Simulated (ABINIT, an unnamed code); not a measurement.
Two runs on F (C2/c).

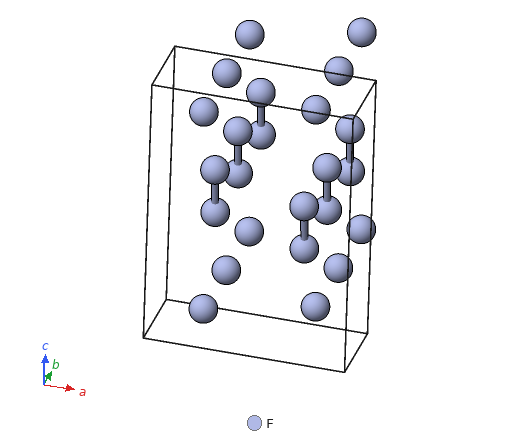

The structure (fluorine light blue). Bonds to atoms that aren't drawn are left out. 1×3×1 conventional cells are drawn.

```xyz
4
Lattice="2.5563 -1.5840 0.0000 2.5563 1.5840 0.0000 -0.5621 0.0000 6.5977" Properties=species:S:1:pos:R:3 pbc="T T T"
F     3.5269    0.5061    3.9451
F     0.7426    0.5061    5.9514
F     1.0236   -0.5061    2.6526
F     3.8080   -0.5061    0.6463
```

The cell and positions are those that the Materials Project relaxed with its own functionals (PBE, PBE+U or r2SCAN), kept fixed.

The first (ABINIT, G0W0 on LDA, norm-conserving files, 4×4×2 mesh, 49 bands, screening to 114.3 eV, Godby-Needs plasmon pole) moved the gap on the mesh from 2.35 eV to 8.27 eV.

What gap does the second give (ABINIT, G0W0 on LDA, norm-conserving files, 4×4×2 mesh, 100 bands, screening to 176.9 eV, Godby-Needs plasmon pole)?

8.13 eV, that is −0.15 eV from the first. More bands and a higher cutoff deepen the correlation part, unequally for the two edges.

In the G0W0 run levels were corrected at 1 k point alone, so a gap called «on the mesh» is the least over those, and an edge elsewhere would be missed.

The 4×4×2 mesh is coarse for this cell, which bears on the long-range parts of exchange and screening.

Measured cost of this study's runs, whether or not they are used above (ABINIT, LDA, F, 4 atoms, cutoff 36 Ha), all on 4 MPI ranks of Arm Neoverse N1, shared host:

| run | k-mesh | bands | screening cutoff | frequencies | wall time |
| --- | --- | --- | --- | --- | --- |
| SCF | 8×8×4 | – | – | – | 58 s |
| states at fixed density | 4×4×2 | 108 | – | – | 3.4 min |
| screening | 4×4×2 | 49 | 4.2 Ha | plasmon pole | 38 s |
| G0W0 self-energy | 4×4×2 | 49 | 4.2 Ha | plasmon pole | 4.3 s |
| screening | 4×4×2 | 100 | 6.5 Ha | plasmon pole | 1.9 min |
| G0W0 self-energy | 4×4×2 | 100 | 6.5 Ha | plasmon pole | 12 s |

Each time is that of one step. Some steps read the files of earlier runs, which need not all be listed here.

[Paths, hosts, dates, memory and timing lines, banners, echoed tables and standing remarks are left out of the program output.]

[Logs are printed without paths, hosts, clocks, repeated set-up lines and the standing remarks that a program may print on its own settings, such as how far it seeks lower states.]

[Runs of the session that timed out or met a known fault of the program may be left out.]

[Hosts, paths, dates, database ids (printed as entryN), source tags and the programs' standing remarks are cut or masked in the printed files.]

[G0W0 gaps are taken among the corrected bands and points alone; a level outside them can change the order at an edge.]

[Where the unnamed code stands beside ABINIT at settings called matched, ABINIT's density can come from a denser mesh and the files from another edition; pairs whose starting gaps differed by over 0.03 eV were left out, so agreement reads better than it is.]
